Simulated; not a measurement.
# Bi_O (−1) in a 60-atom cell of RbIO3 (R3m)

Aim: the structure, spin and electronic states of Bi_O in RbIO3 (R3m) with charge −1. The model is a cell of 60 host atoms with 1 O taken out and 1 Bi put in.

Main program and level: unnamed code; plane-wave PAW DFT, PBEsol; relaxation and single points of a defect supercell at fixed charge in a uniform background.

## 1. Starting point

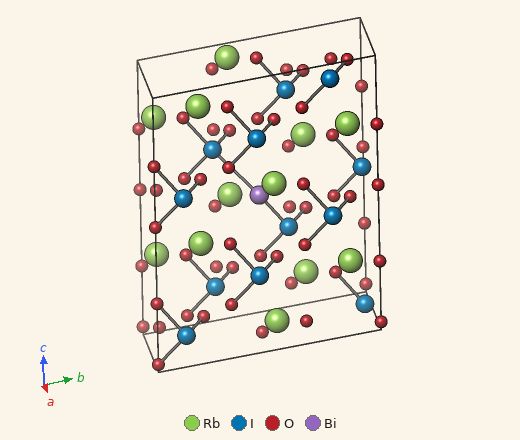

Start, viewed slightly off an axis; rubidium green, iodine blue, oxygen red, bismuth purple. Bonds to atoms that aren't drawn are left out. Some periodic images of atoms are drawn too.

The cell holds 60 atoms: 12 Rb, 12 I, 35 O and 1 Bi. Its edges and angles: a = 10.058 Å, b = 10.058 Å, c = 12.619 Å, α = 71.7°, β = 71.7°, γ = 65.8°. It derives from RbIO3 (space group R3m). Nearest the centre at fractional (0.520, 0.372, 0.388): Bi23 at 0.00 Å, I11 at 1.83 Å, I40 at 2.67 Å, O14 at 2.80 Å, O29 at 2.80 Å, Rb5 at 3.04 Å, Rb32 at 3.18 Å, Rb4 at 3.18 Å. The cell carries charge −1.

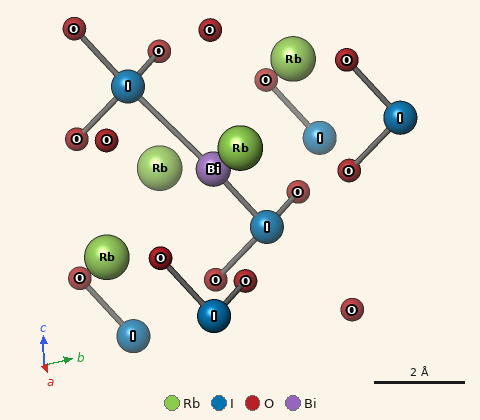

The atoms within 5 Å of the centre. Bonds to atoms that aren't drawn are left out.

Known beforehand: the electronic dielectric constant, (4.11, 4.11, 3.51), and the static one, (9.15, 9.15, 7.48), from a response run on this crystal (DFPT, PBEsol) at that run's own cell.

The cell's shortest repeat is 10.1 Å.

## 2. Geometry, PBEsol

Each atom starts 0.05 Å or so off its site in a random direction. Forces are taken at one point at (¼, ¼, ¼). The cell holds 1 electron more than the neutral one, with a uniform background that keeps it neutral on the whole.

qm1.relax/input.yaml reads:

```yaml
crystal:
  lattice:
    - [-3.1548727, 5.46439986, 7.83265126]
    - [6.3097454, 5.0e-08, 7.8326513]
    - [6.3097454, 10.92879962, -7.0e-08]
  atoms:
    - { symbol: Rb, position: [0.2571769, 0.2571769, 0.37141155] }
    - { symbol: Rb, position: [0.2571769, 0.59051023, 0.03807822] }
    - { symbol: Rb, position: [0.2571769, 0.92384356, 0.20474488] }
    - { symbol: Rb, position: [0.7571769, 0.09051023, 0.28807822] }
    - { symbol: Rb, position: [0.7571769, 0.42384356, 0.45474488] }
    - { symbol: Rb, position: [0.7571769, 0.7571769, 0.12141155] }
    - { symbol: I, position: [0.00137521, 0.00137521, 0.49931239] }
    - { symbol: I, position: [0.00137521, 0.33470854, 0.16597906] }
    - { symbol: I, position: [0.00137521, 0.66804188, 0.33264573] }
    - { symbol: I, position: [0.50137521, 0.16804188, 0.08264573] }
    - { symbol: I, position: [0.50137521, 0.50137521, 0.24931239] }
    - { symbol: I, position: [0.50137521, 0.83470854, 0.41597906] }
    - { symbol: O, position: [0.29807874, 0.26011985, 0.11045035] }
    - { symbol: O, position: [0.29807874, 0.59345319, 0.27711702] }
    - { symbol: O, position: [0.29807874, 0.92678652, 0.44378368] }
    - { symbol: O, position: [0.79807874, 0.09345319, 0.02711702] }
    - { symbol: O, position: [0.79807874, 0.42678652, 0.19378368] }
    - { symbol: O, position: [0.79807874, 0.76011985, 0.36045035] }
    - { symbol: O, position: [0.01960958, 0.20525569, 0.3045491] }
    - { symbol: O, position: [0.01960958, 0.53858902, 0.47121577] }
    - { symbol: O, position: [0.01960958, 0.87192235, 0.13788244] }
    - { symbol: O, position: [0.51960958, 0.03858902, 0.22121577] }
    - { symbol: Bi, position: [0.51960958, 0.37192235, 0.38788244] }
    - { symbol: O, position: [0.51960958, 0.70525569, 0.0545491] }
    - { symbol: O, position: [0.01960958, 0.20525569, 0.08301827] }
    - { symbol: O, position: [0.01960958, 0.53858902, 0.24968493] }
    - { symbol: O, position: [0.01960958, 0.87192235, 0.4163516] }
    - { symbol: O, position: [0.51960958, 0.03858902, -0.00031507] }
    - { symbol: O, position: [0.51960958, 0.37192235, 0.1663516] }
    - { symbol: O, position: [0.51960958, 0.70525569, 0.33301827] }
    - { symbol: Rb, position: [0.2571769, 0.2571769, 0.87141155] }
    - { symbol: Rb, position: [0.2571769, 0.59051023, 0.53807822] }
    - { symbol: Rb, position: [0.2571769, 0.92384356, 0.70474488] }
    - { symbol: Rb, position: [0.7571769, 0.09051023, 0.78807822] }
    - { symbol: Rb, position: [0.7571769, 0.42384356, 0.95474488] }
    - { symbol: Rb, position: [0.7571769, 0.7571769, 0.62141155] }
    - { symbol: I, position: [0.00137521, 0.00137521, 0.99931239] }
    - { symbol: I, position: [0.00137521, 0.33470854, 0.66597906] }
    - { symbol: I, position: [0.00137521, 0.66804188, 0.83264573] }
    - { symbol: I, position: [0.50137521, 0.16804188, 0.58264573] }
    - { symbol: I, position: [0.50137521, 0.50137521, 0.74931239] }
    - { symbol: I, position: [0.50137521, 0.83470854, 0.91597906] }
    - { symbol: O, position: [0.29807874, 0.26011985, 0.61045035] }
    - { symbol: O, position: [0.29807874, 0.59345319, 0.77711702] }
    - { symbol: O, position: [0.29807874, 0.92678652, 0.94378368] }
    - { symbol: O, position: [0.79807874, 0.09345319, 0.52711702] }
    - { symbol: O, position: [0.79807874, 0.42678652, 0.69378368] }
    - { symbol: O, position: [0.79807874, 0.76011985, 0.86045035] }
    - { symbol: O, position: [0.01960958, 0.20525569, 0.8045491] }
    - { symbol: O, position: [0.01960958, 0.53858902, 0.97121577] }
    - { symbol: O, position: [0.01960958, 0.87192235, 0.63788244] }
    - { symbol: O, position: [0.51960958, 0.03858902, 0.72121577] }
    - { symbol: O, position: [0.51960958, 0.37192235, 0.88788244] }
    - { symbol: O, position: [0.51960958, 0.70525569, 0.5545491] }
    - { symbol: O, position: [0.01960958, 0.20525569, 0.58301827] }
    - { symbol: O, position: [0.01960958, 0.53858902, 0.74968493] }
    - { symbol: O, position: [0.01960958, 0.87192235, 0.9163516] }
    - { symbol: O, position: [0.51960958, 0.03858902, 0.49968493] }
    - { symbol: O, position: [0.51960958, 0.37192235, 0.6663516] }
    - { symbol: O, position: [0.51960958, 0.70525569, 0.83301827] }
  host:
    repeats: [1, 1, 2]
    atoms:
      - { symbol: Rb, position: [0.2571769, 0.2571769, 0.7428231] }
      - { symbol: Rb, position: [0.2571769, 0.59051023, 0.07615644] }
      # ... 28 more atoms of the perfect host
total_charge: -1
basis:
  ecutwfc: 420
  xc_grid: 2
hamiltonian:
  xc: pbesol
kpoints:
  mp_grid: { grid: [1, 1, 1], shift: [0.25, 0.25, 0.25] }
scf:
  occupations: { method: fixed }
  max_iter: 100
output:
  forces: true
  charged_corrections:
    epsilon: [4.11, 4.11, 3.51]
    static_epsilon: [9.15, 9.15, 7.48]
    defect_position: [0.51961, 0.371922, 0.387882]
relax:
  f_tol: 0.02
  max_steps: 80
  random_displacement: { amplitude: 0.05, seed: 1443 }
checkpoint:
  write: "../qm1.relax.run"
  compress: false
  write_wavefunctions: true
  write_every: 100000
```

The run is started by

```bash
$ dft run input.yaml --threads 4 --pin off --max-ram 7536MiB --backend cpu --events-out ev --progress --plain --runs-dir out
```

Numbers of over 12 decimals in the logs are rounded to 6 here.

What it wrote:

```text
[... repeated set-up lines and file paths are left out, and long positions are rounded to six places ...]
Engine: dft, aarch64-unknown-linux-gnu
Pseudopotentials: kind: paw
Pseudopotential: Rb, paw, valence charge 9, recommended cutoff 420 eV (normal), Rb.paw
Pseudopotential: I, paw, valence charge 17, recommended cutoff 420 eV (normal), I.paw
Pseudopotential: O, paw, valence charge 6, recommended cutoff 420 eV (normal), O.paw
Pseudopotential: Bi, paw, valence charge 15, recommended cutoff 420 eV (normal), Bi.paw
Functional definition: PBEsol
  exchange = pbesol_x
  correlation = pbesol_c
Crystal: 60 atoms, lattice volume = 1080.247 Å³
Basis set: ecut = 420 eV, 21113 PW (Γ), exchange–correlation on 144×144×180 points (8 copies of the dense FFT grid, shifted against one another)
Bands: 329, of which v1, the nominal top of the filled ones, is band 269 counted from 1 (268 counted from 0)
Symmetry: 1 space group operations
k-points: 1
Non-local potential: Rb, projectors of the file, l = 0: 3, l = 1: 2, l = 2: 2
Non-local potential: I, projectors of the file, l = 0: 2, l = 1: 2, l = 2: 2, l = 3: 2
Non-local potential: O, projectors of the file, l = 0: 2, l = 1: 2, l = 2: 1
Non-local potential: Bi, projectors of the file, l = 0: 2, l = 1: 2, l = 2: 2, l = 3: 2
PAW form: soft (Blöchl's): semilocal exchange-correlation on the pseudo side does not see the compensation charge
PAW frozen core: Rb, regenerated for the run's functional, and the local potential with it (the file was generated under x = pbe(κ = 0.804, μ = 0.219515), c = pbe(β = 0.066725))
PAW frozen core: I, regenerated for the run's functional, and the local potential with it (the file was generated under x = pbe(κ = 0.804, μ = 0.219515), c = pbe(β = 0.066725))
PAW frozen core: O, regenerated for the run's functional, and the local potential with it (the file was generated under x = pbe(κ = 0.804, μ = 0.219515), c = pbe(β = 0.066725))
PAW frozen core: Bi, regenerated for the run's functional, and the local potential with it (the file was generated under x = pbe(κ = 0.804, μ = 0.219515), c = pbe(β = 0.066725))
PAW one-centre angular grid: Rb, 110 points (default); XC on 64 Gauss nodes
PAW one-centre angular grid: I, 590 points (default); XC on 64 Gauss nodes
PAW one-centre angular grid: O, 110 points (default); XC on 64 Gauss nodes
PAW one-centre angular grid: Bi, 590 points (default); XC on 64 Gauss nodes
Initial density: superposition of atomic densities (neutral atoms scaled as one to the charged cell's electrons: chi_scale 0, normalization atom), corrected by the library's trained network
Initial wavefunctions: pseudopotential atomic-orbital guess
Functional: x = pbesol(κ = 0.804, μ = 0.123457), c = pbesol(β = 0.046)
SCF iter   1: F=—  HF=-159606.319461 eV  |F-HF|=—  |Δ(HF+E_count)|=         —  Δρ=1.61e-2  dr2=3.01e0  ethr=1.77e-3  ⟨swp⟩=6.0  Hψ=1154  notcnv=0  defer=58
preconditioner: auto → Resta (q_TF=auto, 2.429 Å⁻¹)  ε∞=3.7  [insulator: Δε(μ)=2.035 eV  Ē_g=13.460 eV  n_scr=258 (ndim 8)  ℏωp=22.3 eV  f_vac=0.047  ε∞_Penn≈3.7]
SCF iter   2: F=—  HF=-159605.585488 eV  |F-HF|=—  |Δ(HF+E_count)|=   7.34e-1  Δρ=5.18e-3  dr2=3.17e-1  ethr=5.59e-4  ⟨swp⟩=3.0  Hψ=529  notcnv=0  defer=58
SCF iter   3: F=—  HF=-159605.513725 eV  |F-HF|=—  |Δ(HF+E_count)|=   7.18e-2  Δρ=2.05e-3  dr2=8.96e-2  ethr=5.89e-5  ⟨swp⟩=3.0  Hψ=474  notcnv=0  defer=58
SCF iter   4: F=—  HF=-159605.497669 eV  |F-HF|=—  |Δ(HF+E_count)|=   1.61e-2  Δρ=1.78e-3  dr2=3.70e-2  ethr=1.67e-5  ⟨swp⟩=3.0  Hψ=461  notcnv=0  defer=58
SCF iter   5: F=—  HF=-159605.489876 eV  |F-HF|=—  |Δ(HF+E_count)|=   7.79e-3  Δρ=4.02e-4  dr2=2.63e-3  ethr=6.87e-6  ⟨swp⟩=3.0  Hψ=547  notcnv=0  defer=58
SCF iter   6: F=—  HF=-159605.489234 eV  |F-HF|=—  |Δ(HF+E_count)|=   6.41e-4  Δρ=1.81e-4  dr2=4.37e-4  ethr=4.88e-7  ⟨swp⟩=3.0  Hψ=458  notcnv=0  defer=58
SCF iter   7: F=—  HF=-159605.489280 eV  |F-HF|=—  |Δ(HF+E_count)|=   4.57e-5  Δρ=1.28e-4  dr2=1.79e-4  ethr=8.13e-8  ⟨swp⟩=2.0  Hψ=459  notcnv=0  defer=58
SCF iter   8: F=-159605.489275 eV  HF=-159605.489271 eV  |F-HF|=4.40e-6  |Δ(HF+E_count)|=   9.37e-6  Δρ=2.67e-5  dr2=7.76e-6  ethr=1.86e-9  ⟨swp⟩=4.0  Hψ=1267  notcnv=0
SCF 1 converged in 8 iterations: F = -159605.489275 eV  dr2 = 7.76e-6
  greatest PAW one-centre occupation: 1.002 electrons in one spin orbital (limit 2), on the I atom at site 10 (counted from 0), in its partial waves of l = 2
relax step   1: F+E_penalty+E_count = -159605.48927525 eV  Δ(F+E_penalty+E_count) = +0.000e0 eV  max|allowed force component| = 4.162e1 eV/Å  Δτ_max = 0.0000 Å  (8 SCF iters, dr2 threshold 1.00e-5 eV, accepted)
[... the SCF cycles and remarks between the steps are left out from here to the last step ...]
relax step   2: F+E_penalty+E_count = -159614.85103166 eV  Δ(F+E_penalty+E_count) = -9.362e0 eV  max|allowed force component| = 8.468e0 eV/Å  Δτ_max = 0.1950 Å  (7 SCF iters, dr2 threshold 1.00e-4 eV, accepted)
relax step   3: F+E_penalty+E_count = -159617.86273605 eV  Δ(F+E_penalty+E_count) = -3.012e0 eV  max|allowed force component| = 3.827e0 eV/Å  Δτ_max = 0.1946 Å  (7 SCF iters, dr2 threshold 1.00e-4 eV, accepted)
relax step   4: F+E_penalty+E_count = -159619.12635568 eV  Δ(F+E_penalty+E_count) = -1.264e0 eV  max|allowed force component| = 9.625e-1 eV/Å  Δτ_max = 0.1958 Å  (7 SCF iters, dr2 threshold 1.00e-4 eV, accepted)
relax step   5: F+E_penalty+E_count = -159619.68469387 eV  Δ(F+E_penalty+E_count) = -5.583e-1 eV  max|allowed force component| = 5.552e-1 eV/Å  Δτ_max = 0.1950 Å  (7 SCF iters, dr2 threshold 5.86e-5 eV, accepted)
relax step   6: F+E_penalty+E_count = -159619.90942514 eV  Δ(F+E_penalty+E_count) = -2.247e-1 eV  max|allowed force component| = 9.360e-1 eV/Å  Δτ_max = 0.2000 Å  (8 SCF iters, dr2 threshold 1.95e-5 eV, accepted)
relax step   7: F+E_penalty+E_count = -159619.99280633 eV  Δ(F+E_penalty+E_count) = -8.338e-2 eV  max|allowed force component| = 2.638e-1 eV/Å  Δτ_max = 0.1254 Å  (7 SCF iters, dr2 threshold 1.00e-4 eV, accepted)
relax step   8: F+E_penalty+E_count = -159620.01645052 eV  Δ(F+E_penalty+E_count) = -2.364e-2 eV  max|allowed force component| = 1.236e-1 eV/Å  Δτ_max = 0.0374 Å  (7 SCF iters, dr2 threshold 5.53e-6 eV, accepted)
relax step   9: F+E_penalty+E_count = -159620.01416367 eV  Δ(F+E_penalty+E_count) = +2.287e-3 eV  max|allowed force component| = 1.158e-1 eV/Å  Δτ_max = 0.1086 Å  (9 SCF iters, dr2 threshold 1.21e-6 eV, rejected (line search))
relax step  10: F+E_penalty+E_count = -159620.03157050 eV  Δ(F+E_penalty+E_count) = -1.512e-2 eV  max|allowed force component| = 5.447e-2 eV/Å  Δτ_max = 0.0524 Å  (10 SCF iters, accepted)
relax step  11: F+E_penalty+E_count = -159620.02950241 eV  Δ(F+E_penalty+E_count) = +2.068e-3 eV  max|allowed force component| = 1.487e-1 eV/Å  Δτ_max = 0.0777 Å  (9 SCF iters, dr2 threshold 5.76e-7 eV, rejected (line search))
relax step  12: F+E_penalty+E_count = -159620.03546392 eV  Δ(F+E_penalty+E_count) = -3.893e-3 eV  max|allowed force component| = 2.720e-2 eV/Å  Δτ_max = 0.0376 Å  (9 SCF iters, accepted)
relax step  13: F+E_penalty+E_count = -159620.03616847 eV  Δ(F+E_penalty+E_count) = -7.046e-4 eV  max|allowed force component| = 2.906e-2 eV/Å  Δτ_max = 0.0328 Å  (9 SCF iters, accepted)
SCF iter   1: F=—  HF=-159620.037669 eV  |F-HF|=—  |Δ(HF+E_count)|=         —  Δρ=5.91e-4  dr2=1.88e-3  ethr=2.81e-6  ⟨swp⟩=5.0  Hψ=672  notcnv=0  defer=58
SCF iter   2: F=—  HF=-159620.037345 eV  |F-HF|=—  |Δ(HF+E_count)|=   3.24e-4  Δρ=3.11e-4  dr2=4.56e-4  ethr=3.50e-7  ⟨swp⟩=3.0  Hψ=556  notcnv=0  defer=58
SCF iter   3: F=—  HF=-159620.037286 eV  |F-HF|=—  |Δ(HF+E_count)|=   5.89e-5  Δρ=1.58e-4  dr2=2.61e-4  ethr=8.48e-8  ⟨swp⟩=2.0  Hψ=459  notcnv=0  defer=58
SCF iter   4: F=—  HF=-159620.037245 eV  |F-HF|=—  |Δ(HF+E_count)|=   4.16e-5  Δρ=3.08e-5  dr2=9.50e-6  ethr=4.85e-8  ⟨swp⟩=2.0  Hψ=441  notcnv=0  defer=58
SCF iter   5: F=—  HF=-159620.036669 eV  |F-HF|=—  |Δ(HF+E_count)|=   5.76e-4  Δρ=1.76e-5  dr2=3.05e-6  ethr=1.77e-9  ⟨swp⟩=2.0  Hψ=468  notcnv=0  defer=58
SCF iter   6: F=—  HF=-159620.036669 eV  |F-HF|=—  |Δ(HF+E_count)|=   1.90e-7  Δρ=6.08e-6  dr2=3.06e-7  ethr=5.66e-10  ⟨swp⟩=2.0  Hψ=461  notcnv=0  defer=58
SCF iter   7: F=-159620.036669 eV  HF=-159620.036669 eV  |F-HF|=3.51e-8  |Δ(HF+E_count)|=   1.20e-7  Δρ=3.06e-6  dr2=9.74e-8  ethr=1.86e-11  ⟨swp⟩=4.0  Hψ=1028  notcnv=0
SCF 14 converged in 7 iterations: F = -159620.036669 eV  dr2 = 9.74e-8
relax step  14: F+E_penalty+E_count = -159620.03666898 eV  Δ(F+E_penalty+E_count) = -5.005e-4 eV  max|allowed force component| = 1.306e-2 eV/Å  Δτ_max = 0.0066 Å  (7 SCF iters, accepted)
NSCF: frozen V_eff on 1 k-points
the band table was solved once a step of the walk had ended and its energy, with any forces and stress, was formed, with the checks that follow a solve (1519 applications of the Hamiltonian). They found nothing against the state; [...]
SCF converged after 7 iterations
Free energy (F): -159620.036669 eV
Harris-Foulkes:  -159620.036669 eV  (|F-HF|=3.51e-8)
Internal energy: -159620.036669 eV  (E = F + TS)
E sigma→0 (E₀):  -159620.036669 eV
Fermi energy:    7.582027 eV
--- Per-component energies (eV) ---
  E_band       = -5841.719842
  E_kinetic    = 11049.672046
  E_local      = -47109.482294  (includes V_loc(G=0)·N_el)
  E_nonlocal   = 3273.933089
  E_hartree    = 20257.632193
  E_xc         = -5802.174129
  E_vxc        = -6624.837344  (∫ρ·V_xc dr)
  E_paw        = -103482.508298  (= ΣΔE_a)
  E_vpaw       = -6946.354962  (= ΣTr[D̂ρ^β])
  E_aug_tail   = 0.085157  (compensation charges beyond the density's cutoff)
  E_ewald      = -37814.949016
  E_core_change = 7.754583  (= ΣΔE_core)
  E_smearing   = -0.000000  (= −TS)
  E_closure    = 0.000000  (closes the sum)
  E_deformation_potential = -14.106719  (in the stress; not in F)
  Σ components = -159620.036669   (vs F -159620.036669, Δ=0.00e0)
--- Forces (eV/Å), atoms counted from 1 ---
  atom   1  Rb     0.00041015    -0.00248237    -0.00006774
  atom   2  Rb    -0.00011099     0.00379056     0.00019247
  [... 1 atom left out ...]
  atom   4  Rb    -0.00191910     0.00080155    -0.00208231
  atom   5  Rb    -0.00281649    -0.00009645     0.00219865
  [... 5 atoms left out ...]
  atom  11  I      0.00030645    -0.01252111     0.00329406
  [... 2 atoms left out ...]
  atom  14  O      0.00029792    -0.00024941     0.00095771
  [... 8 atoms left out ...]
  atom  23  Bi     0.00623719     0.00436499    -0.00491644
  [... 5 atoms left out ...]
  atom  29  O      0.00290036     0.00364767     0.00745538
  atom  30  O     -0.00067704     0.00367961    -0.00357226
  [... 1 atom left out ...]
  atom  32  Rb    -0.00079250    -0.00030819    -0.00022681
  [... 7 atoms left out ...]
  atom  40  I      0.00710046     0.00408122     0.00040688
  [... 2 atoms left out ...]
  atom  43  O     -0.00218234     0.00152376    -0.00362101
  [... 17 atoms left out ...]
  max |Σ_I F_I| component: 5.14e-5 eV/Å
--- Charged-cell corrections in eV (Makov–Payne, q = -1.000 e, ε = [9.150, 9.150, 7.480]) ---
  F (periodic)     = -159620.036669  (uncorrected; the corrections below are reported, never added to it)
  E_corr1          = +0.232761  (monopole, q²α_M/2ε̄L, of the cell on which ε is isotropic)
  F Makov-Payne    = -159619.803908  (F + E_corr1; no measured alignment; for a localised charge, not one spread in a band: unchecked)
  no potential alignment in this run, which stands beside a crystal: run the host's input off dft write-host-input, and read the two finished runs by dft place-levels (neither reads a slab, a wire or a sheet, whose cell leaves a vacuum)
--- Band table (eV) ---
  k-point 0: bands = ["-40.9613", "-40.9565", "-40.9556", "-40.9521", [... 321 left out ...] "14.5378", "14.5767", "14.6616", "14.6941"]
--- Relaxed structure (14 steps of the walk, 12 accepted, 0 SCFs on fresh bases) ---
  F+E_penalty+E_count = -159620.03666898 eV   max|allowed force component| = 1.306e-2 eV/Å
  atoms:
    - { symbol: Rb, position: [0.252830, 0.255394, 0.368296] }
    - { symbol: Rb, position: [0.251157, 0.601137, 0.024881] }
    [... 1 atom left out ...]
    - { symbol: Rb, position: [0.788180, 0.063309, 0.274823] }
    - { symbol: Rb, position: [0.801198, 0.448041, 0.458427] }
    [... 5 atoms left out ...]
    - { symbol: I, position: [0.484690, 0.522627, 0.216781] }
    [... 2 atoms left out ...]
    - { symbol: O, position: [0.276019, 0.622124, 0.245800] }
    [... 8 atoms left out ...]
    - { symbol: Bi, position: [0.558494, 0.348432, 0.413719] }
    [... 5 atoms left out ...]
    - { symbol: O, position: [0.495109, 0.397757, 0.128137] }
    - { symbol: O, position: [0.516851, 0.730340, 0.315436] }
    [... 1 atom left out ...]
    - { symbol: Rb, position: [0.245621, 0.612386, 0.543179] }
    [... 7 atoms left out ...]
    - { symbol: I, position: [0.486085, 0.142476, 0.605755] }
    [... 2 atoms left out ...]
    - { symbol: O, position: [0.279674, 0.224641, 0.649970] }
    [... 17 atoms left out ...]
```

Elapsed: 4.6 min, on 4 threads of Arm Neoverse V1, shared host; peak memory 2.3 GiB.

(Part 1 of 2 ends here.)

[Logs are printed without paths, hosts, clocks, repeated set-up lines and the standing remarks that a program may print on its own settings, such as how far it seeks lower states.]

[Hosts, paths, dates, database ids (printed as entryN), source tags and the programs' standing remarks are cut or masked in the printed files.]

[A defect's name tells the site on which it was built; relaxed atoms can leave that site.]

[For some hosts the program warned that the k-mesh of the response run may be too coarse for force constants and the static dielectric constant; such warnings are not shown here.]
